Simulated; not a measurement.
## Single-point calculation of Si (charge −0.1)

The run: single-point calculation of Si (Fd-3m, 2 atoms in the cell, total charge −0.1). Method and program: DFT PBE, scalar-relativistic, plane waves, PAW, no spin polarisation.

The structure derives from an entry of the Crystallography Open Database. Figures and captions count atoms from 1; the log counts them from 0 in places.

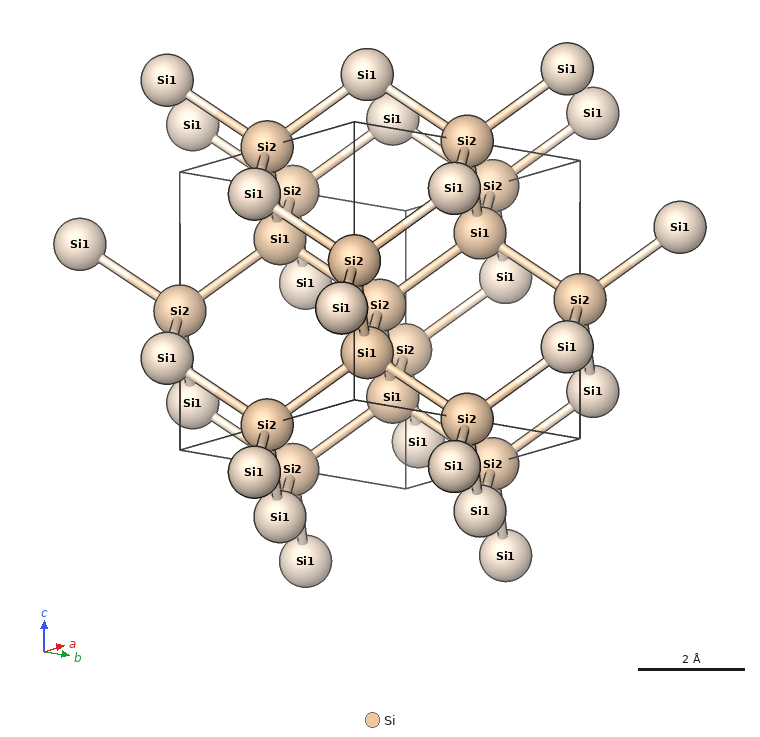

*The structure as given in the input (ball-and-stick view of the cell 4 times as large as that of the calculation, set on its symmetry axes, seen at an oblique angle; neighbours outside the cell are drawn fainter; atoms are numbered from 1 in the order of the input).*

The input:
```yaml
crystal:
  lattice:
    - [0.0, 2.71356, 2.71356]
    - [2.71356, 0.0, 2.71356]
    - [2.71356, 2.71356, 0.0]
  atoms:
    - { symbol: Si, position: [0.75, 0.75, 0.75] }
    - { symbol: Si, position: [0.5, 0.5, 0.5] }
total_charge: -0.1
basis:
  ecutwfc: 420
  fft_grid_basis: typed
kpoints:
  mp_grid: { grid: [12, 12, 12] }
hamiltonian:
  xc: pbe
scf:
  occupations: { method: gaussian, width: 0.05 }
output:
  forces: true
  stress: true
  eigenvalues: true
  bader: true
  write_density: true
  volumetric_format: npy
```

Launch command:
```bash
dft run input.yaml --threads 2 --pin off --max-ram 4096MiB --backend cpu --events-out ev --progress --plain --runs-dir out
```

What the program printed:
```
Engine: dft, x86_64-unknown-linux-gnu
Pseudopotentials: kind: paw
Pseudopotential: Si, paw, valence charge 4, recommended cutoff 420 eV (normal), Si.paw
Functional definition: PBE
  parameter kappa = 0.804
  parameter beta = 0.06672455060314922
  exchange = pbe_x(kappa = kappa, mu = beta*pi^2/3)
  correlation = pbe_c(beta = beta)
Crystal: 2 atoms, lattice volume = 39.962 Å³
Basis set: ecut = 420 eV, 749 PW (Γ), exchange–correlation on 54×54×54 points (8 copies of the dense FFT grid, shifted against one another)
Bands: 9, of which v1, the nominal top of the filled ones, is band 4 counted from 1 (3 counted from 0)
Symmetry: 48 space group operations
Space group: Fd-3m (ITA 227), of the structure as read, at distance tolerance 3.4e-5 Å
k-points: 72 of 1728
Non-local potential: Si, projectors of the file, l = 0: 2, l = 1: 2, l = 2: 2
PAW form: soft (Blöchl's): semilocal exchange-correlation on the pseudo side does not see the compensation charge
PAW one-centre angular grid: Si, 110 points (default); XC on 64 Gauss nodes
Initial density: superposition of atomic densities (neutral atoms scaled as one to the charged cell's electrons: chi_scale 0, normalization atom), corrected by the library's trained network
Initial wavefunctions: pseudopotential atomic-orbital guess
Functional: x = pbe(κ = 0.804, μ = 0.2195149727645171), c = pbe(β = 0.06672455060314922)
SCF iter   1: F=—  HF=-1270.910586 eV  |F-HF|=—  |Δ(HF+E_count)|=         —  Δρ=3.56e-3  dr2=7.07e-3  ethr=1.77e-3  ⟨swp⟩=5.9  Hψ=5486  notcnv=0
preconditioner: auto → none  [insulator: Δε(μ)=0.132 eV  Ē_g=10.272 eV  σ=0.050 eV  W_gap=0.65  n_scr=8 (ndim 8)  ℏωp=16.7 eV  f_vac=0.000  D(μ)=0.29/eV (n_scr^D=0)  ε∞_Penn≈3.6]
SCF iter   2: F=—  HF=-1270.909468 eV  |F-HF|=—  |Δ(HF+E_count)|=   1.12e-3  Δρ=1.27e-3  dr2=8.57e-4  ethr=8.73e-5  ⟨swp⟩=1.8  Hψ=1365  notcnv=0  defer=5
SCF iter   3: F=—  HF=-1270.909421 eV  |F-HF|=—  |Δ(HF+E_count)|=   4.65e-5  Δρ=1.66e-4  dr2=9.00e-6  ethr=1.06e-5  ⟨swp⟩=2.0  Hψ=883  notcnv=0  defer=5
SCF iter   4: F=—  HF=-1270.909430 eV  |F-HF|=—  |Δ(HF+E_count)|=   8.55e-6  Δρ=2.20e-5  dr2=1.31e-7  ethr=1.11e-7  ⟨swp⟩=2.5  Hψ=878  notcnv=0  defer=5
iter 5 did not close the SCF: its close was put off for the readings that it lacked (scf_convergence_deferred on its scf_iter line)
SCF iter   5: F=-1270.909430 eV  HF=-1270.909430 eV  |F-HF|=3.57e-9  |Δ(HF+E_count)|=   5.93e-8  Δρ=4.17e-6  dr2=3.92e-9  ethr=1.61e-9  ⟨swp⟩=2.5  Hψ=843  notcnv=0  defer=5
SCF iter   6: F=-1270.909430 eV  HF=-1270.909430 eV  |F-HF|=5.00e-12  |Δ(HF+E_count)|=   4.31e-9  Δρ=2.54e-7  dr2=1.90e-11  ethr=4.84e-11  ⟨swp⟩=5.3  Hψ=3057  notcnv=0
SCF 1 converged in 6 iterations: F = -1270.909430 eV  dr2 = 1.90e-11
  greatest PAW one-centre occupation: 0.637 electrons in one spin orbital (limit 2), on the Si atom at site 1 (counted from 0), in its partial waves of l = 0
```

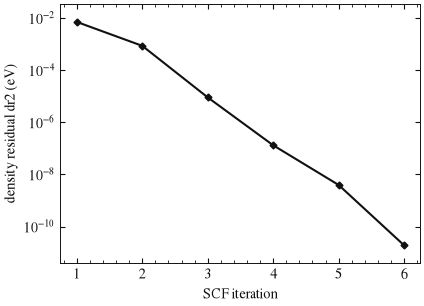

*Convergence of the self-consistent field: density residual dr2 against the SCF iteration.*

The residual falls at every step.

```
SCF converged after 6 iterations
Free energy (F): -1270.909430 eV
Harris-Foulkes:  -1270.909430 eV  (|F-HF|=5.00e-12)
Internal energy: -1270.909061 eV  (E = F + TS)
E sigma→0 (E₀):  -1270.909245 eV
Entropy (-TS):   -0.000369 eV (-0.184 meV/atom)
Fermi energy:    7.229016 eV
--- Per-component energies (eV) ---
  E_band       = 9.806417
  E_kinetic    = 82.050057
  E_local      = -54.402405  (includes V_loc(G=0)·N_el)
  E_nonlocal   = 52.349689
  E_hartree    = 14.812852
  E_xc         = -111.390977
  E_vxc        = -94.804693  (∫ρ·V_xc dr)
  E_paw        = -1025.645725  (= ΣΔE_a)
  E_vpaw       = -5.011970  (= ΣTr[D̂ρ^β])
  E_aug_tail   = 0.000012  (compensation charges beyond the density's cutoff)
  E_ewald      = -228.682563
  E_smearing   = -0.000369  (= −TS)
  E_closure    = 0.000000  (closes the sum)
  E_deformation_potential = -1.259400  (in the stress; not in F)
  Σ components = -1270.909430   (vs F -1270.909430, Δ=0.00e0)
--- Forces (eV/Å), atoms counted from 1 ---
  atom   1  Si    -0.00000000     0.00000000    -0.00000000
  atom   2  Si     0.00000000     0.00000000     0.00000000
  max |Σ_I F_I| component: 6.71e-17 eV/Å
--- Stress (GPa, compression-positive) ---
        0.721915      -0.000000      -0.000000
       -0.000000       0.721915       0.000000
       -0.000000      -0.000000       0.721915
  P = ⅓ Tr σ = 0.7219 GPa (7.219 kbar)
--- Band table (eV; the first three rows and the last of 72) ---
  k-point 0: bands = ["-5.7701", "6.2140", "6.2140", "6.2140", "8.7679", "8.7679", "8.7679", "9.5953", "13.9279"]
  k-point 1: bands = ["-5.6788", "5.3532", "6.0695", "6.0695", "8.8139", "8.9802", "8.9802", "10.2546", "13.6548"]
  k-point 2: bands = ["-5.4078", "3.8273", "5.7618", "5.7618", "8.5562", "9.4171", "9.4171", "11.6742", "13.2841"]
  k-point 71: bands = ["-1.4468", "-1.4468", "2.3394", "2.3394", "10.4542", "10.4542", "11.2110", "11.2110", "16.7923"]
--- Bader charges: 2 sites ---
  site symbol  charge [e]  shift [e]
     0     Si     -0.0499     0.0000
     1     Si     -0.0501     0.0000
  estimated error of the sums over rays = 9.5e-5 e
```

Results in brief:

| quantity | value |
| --- | --- |
| outcome | converged |
| space group (tolerance 0.01 Å) | Fd-3m (227) |
| electrons treated | 8.100 |
| free energy | −1270.9094 eV |
| Fermi energy | 7.229 eV |
| gap on the k-point mesh | none (metallic) |
| pressure | 0.72 GPa |
| largest force (length of the vector) | under 0.001 eV/Å |
| hardware | 2 threads of Intel Xeon @ 2.50GHz (Skylake/Cascade Lake), 32 GiB of memory available, shared host |
| wall time | 21 s (CPU time 41 s) |
| peak memory | 0.36 GiB |
